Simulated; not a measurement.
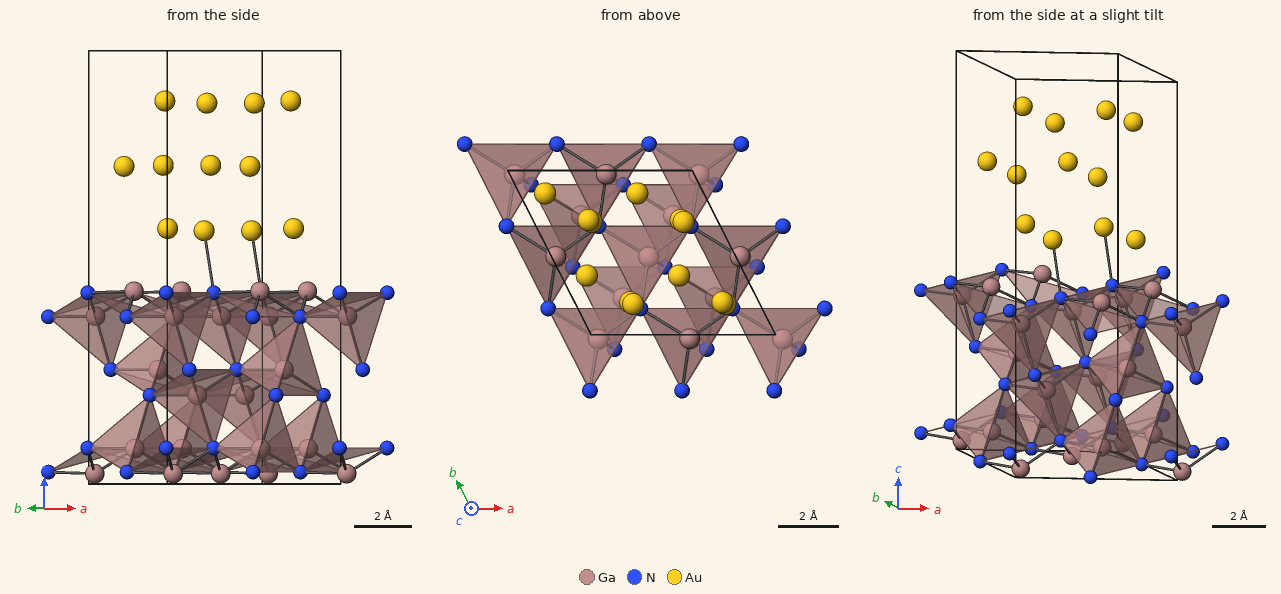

A polyhedral picture of a periodic stack of two materials, seen from the side, from above and from the side at a slight tilt; the box is the simulation cell in a reduced setting, and 1×1 cells are drawn in the plane (a layer on the cell's face shows at both ends).

**Which crystals and which planes make up the interface?**

GaN (1 0 0) (P6_3mc, 24 atoms) and Au (1 1 1) (Fm-3m, 12 atoms).

**Give the in-plane cell and the period of the stack.**

The in-plane vectors are 6.15 and 6.15 Å long, those of GaN, to which Au is strained; the stack repeats after 15.4 Å.

The atoms and the stacking vector were relaxed with DFT PBE, scalar-relativistic, plane waves, PAW, the in-plane cell held. The two parents, named as they started, are listed structures, not always the stable forms, and thin layers can change their stacking on relaxation.

Time and hardware: the PBE cell relaxation behind this (36 atoms in its input) took 66 min of wall time on 8 threads of Arm Neoverse V1, with a peak memory of 6.9 GiB. The host was shared, and the program was a development build.
